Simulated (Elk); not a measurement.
# Optical spectrum of TiSe2, level by level, part 2 of 2

Aim: to see which settings the spectrum of TiSe2 depends on, and what each costs. The cell comes from an older database entry, whose edges can differ from later determinations, mostly by under a per cent.

Elk 11.2.3 (patched build); DFT, LDA, all-electron APW+lo, Dirac cores, scalar-relativistic bands, independent-particle optical response without local fields.

So far. Step 5 (Functional PBE): The Drude plasma energy along the first axis goes from 2.16 to 2.07 eV, at 1.3 times the base run's time with the bands' step included (this step alone took 1.9 s, against 1.8 s). Step 7 (Functional TB-mBJ): The Drude plasma energy along the first axis goes from 2.16 to 1.51 eV, at 11 times the base run's time with the bands' step included (this step alone took 2 s, against 1.8 s).

### 9. Spin-orbit coupling, TB-mBJ

Spin-orbit coupling splits p, d and f bands, most on heavy atoms, and doubles the states to solve for.

This step: DFT, mBJ, all-electron APW+lo, Dirac cores, scalar-relativistic bands with second-variational spin-orbit coupling, independent-particle optical response without local fields (Elk 11.2.3 (patched build)).

elk.in reads:

```
tasks
  121

optcomp
  1 1
  3 3

intraband
  .true.

xctype
  100 208 12

metagga
  .true.

nempty
  9

lorbcnd
  .true.

rgkmax
  7.0

spinorb
  .true.

cmagz
  .true.

swidth
  0.0055124

wplot
  400 100 0
  0.0 0.58799

sppath
  './'

avec
  6.682071576697 0.000000000000 0.000000000000
  -3.341035788348 5.786843735325 0.000000000000
  0.000000000000 0.000000000000 11.345915652253

atoms
  2
  'Se.in'
  2
  0.666666666667 0.333333333333 0.744800000000   0.000 0.000 0.000
  0.333333333333 0.666666666667 0.255200000000   0.000 0.000 0.000
  'Ti.in'
  1
  0.000000000000 0.000000000000 0.000000000000   0.000 0.000 0.000

ngridk
  9 9 5
```

Launch:

```bash
$ OMP_NUM_THREADS=4 elk
```

Output:

```text
┌─────────────────────────────────┐
│ Elk code version 11.2.3 started │
└─────────────────────────────────┘

Info(readinput): parameters set by metagga option
 lmaxi : 2
 gmaxvr :    16.00000000
 nrmtscf :    3.000000000
 msmgmt : 4
 epspot :    1000000.000
 epsengy :   0.1000000000E-05
 rminall :   0.1000000000E-04

┌────────────────────┐
│ Current task : 121 │
└────────────────────┘

Warning(chksvso): spin-orbit splittings by the second variation are low [figures from our tests cut]: local-orbitals by j (lorbdm 7 and 8, zora) mend levels alone
Info(checkmt): changed muffin-tin radius of species 1 (Se) from   2.4000 to   2.3868
Info(checkmt): changed muffin-tin radius of species 2 (Ti) from   2.4000 to   2.3868

Warning(init1): few empty states an atom for a second variation :    9.000000000
 they are its basis, with spin, DFT+U, afieldc (12 by default), in Hartree-Fock and RDMFT; 30 and more for pressures

Info(dielectric):
 dielectric tensor written to EPSILON_ij.OUT
 optical conductivity written to SIGMA_ij.OUT
 plasma frequency written to PLASMA_ij.OUT
 for components
  i = 1, j = 1
  i = 3, j = 3

┌──────────────────┐
│ Elk code stopped │
└──────────────────┘
```

Run time: 6.9 s. Hardware: 4 threads of Arm Neoverse V1, shared host; peak memory 0.06 GiB; 27 s of CPU time.

Read-outs, printed or worked out from the files:

```
Drude plasma energy, first axis : 1.528 eV
```

TB-mBJ gaps from this build of Elk lie 0.1 to 0.25 eV off published all-electron values in test cases.

The Im ε, E ∥ x has structure finer than the step of the table below, so its rows give means over 1 eV, whole bins alone (the curve runs from 0.32 to 16.0 eV). Peaks (eV: height): functional TB-mBJ 1.4: 26.9, 3.4: 13.9, 10.2: 5.30; spin-orbit coupling, TB-mBJ 1.1: 27.5, 3.3: 13.9, 10.2: 5.20.

The runs together, line E ∥ x. The Im ε, E ∥ x by photon energy; means over each step:

```
photon energy (eV)  functional TB-mBJ  spin-orbit coupling, TB-mBJ
                 1               19.3                         20.2
                 2               13.5                         13.7
                 3               11.8                         11.8
                 4               11.1                         11.0
                 5               6.29                         6.28
                 6               3.30                         3.30
                 7               1.58                         1.63
                 8               2.23                         2.22
                 9               4.39                         4.37
                10               4.87                         4.85
                11               3.77                         3.75
                12               2.79                         2.81
                13               2.28                         2.28
                14               1.74                         1.74
                15               1.26                         1.26
```

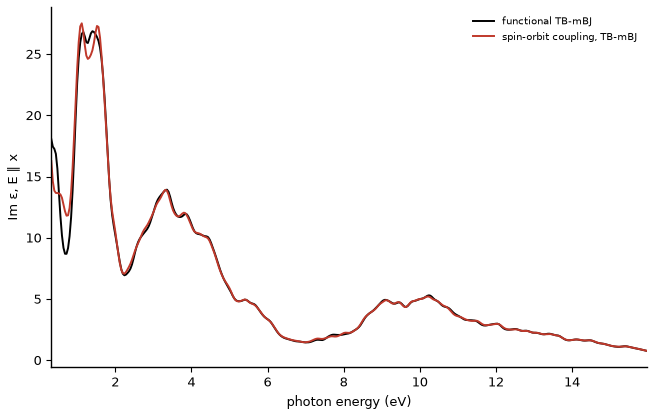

Im ε, E ∥ x against photon energy.

Against “functional TB-mBJ”: The Drude plasma energy along the first axis goes from 1.51 to 1.53 eV, in 59 % of that run's time with the bands' step included (this step alone took 6.9 s, against 2 s). Some of the saving comes from restarting its ground state from the converged density.

### 10. The ladder

Times include the step that made the bands; memory is that of the last step alone.

Times are for 4 threads of Arm Neoverse V1, shared host. Results by setting:

```
no.                          run  Drude plasma energy, first axis (eV)     time  memory (GiB)
  1        independent particles                                 2.160     17 s          0.04
  2               functional PBE                                 2.073     22 s          0.04
  3            functional TB-mBJ                                 1.505  3.2 min          0.06
  4  spin-orbit coupling, TB-mBJ                                 1.528  1.9 min          0.06
```

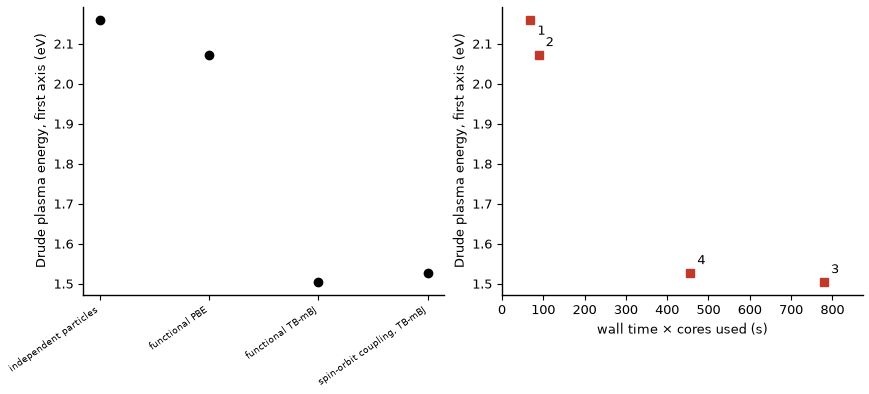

The series as plots; the last panel sets the first result against cost, with the runs numbered as in the table.

### 11. Summary of results

| Item | Value |
| --- | --- |
| Drude plasma energy, first axis | 2.16 eV |

What this shows: The Drude plasma energy along the first axis moves most in “functional TB-mBJ” (-30 %), “functional PBE” (-4 %) and “spin-orbit coupling, TB-mBJ, against functional TB-mBJ” (+2 %). Along x the bare Drude plasma energy is 2.2 eV; Re ε first rises through zero at 0.32 eV, far lower, because interband transitions screen the carriers. Im ε is 21 there, so the loss peak at that energy is weak. Across the runs of step 10 the Drude plasma energy, first axis runs from 1.51 eV (functional TB-mBJ) to 2.16 eV (independent particles), while the wall time spans a factor of 11. The carriers' damping of 0.15 eV is typed, not computed; at 0.8 eV the carriers give 4 % of Im ε along the first axis; the rest comes from the sum over bands, which at low energy also holds close bands and the noise of the mesh. The run has no spin polarisation; magnetic order or correlation, untested here, could change the spectrum. In the base run the sum runs over mesh points 0.23 Å⁻¹ apart with no interpolation, so peaks are partly noise of the mesh, and the Drude plasma energy, a sum over the Fermi surface, isn't converged.

[Machine, clock and banner lines and Python warnings are left out of the logs.]

[Logs are printed without paths, hosts, clocks, repeated set-up lines and the standing remarks that a program may print on its own settings, such as how far it seeks lower states.]

[Hosts, paths, dates, database ids (printed as entryN), source tags and the programs' standing remarks are cut or masked in the printed files.]
